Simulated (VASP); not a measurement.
# Neighbours in SrMoO₄, shell by shell

SrMoO₄, tetragonal, space group I4₁/a (No. 88), a = 5.390 Å and c = 11.912 Å. The picture shows the structure after relaxing cell and atoms with PBEsol in VASP.

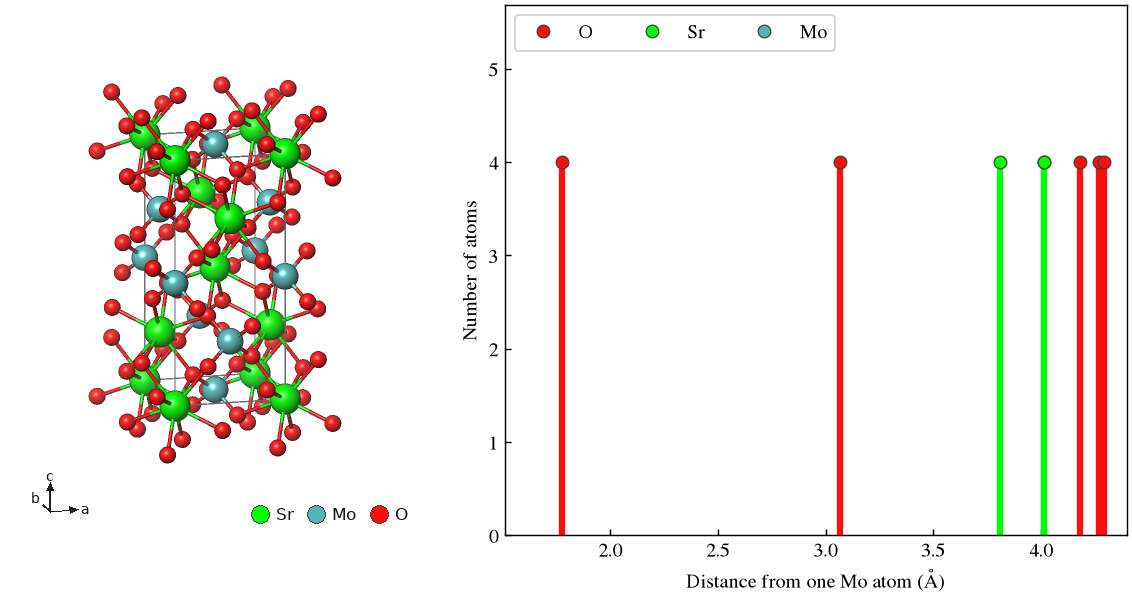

Counting outward from one Mo, the atoms come in shells: 4 O at 1.78 Å, 4 O at 3.07 Å, 4 Sr at 3.81 Å and 4 Mo at 4.02 Å. A pair distribution function has its peaks at these distances, each broadened by the atoms' motion. The nearest other Mo atoms lie 4.02 Å away, 2.26 times as far as the first shell.

| distance (Å) | element | atoms |
| --- | --- | --- |
| 1.777 | O | 4 |
| 3.067 | O | 4 |
| 3.812 | Sr | 4 |
| 4.017 | Mo | 4 |
| 4.017 | Sr | 4 |
| 4.183 | O | 4 |
| 4.271 | O | 4 |
| 4.293 | O | 4 |

Measured cost: 97 s on 8 MPI ranks of Intel Xeon Platinum 8259CL at 2.50GHz (Skylake/Cascade Lake), shared host (VASP, cell relaxation, PBEsol, SrMoO4, 12 atoms, k-mesh 6×6×6, cutoff 520 eV).
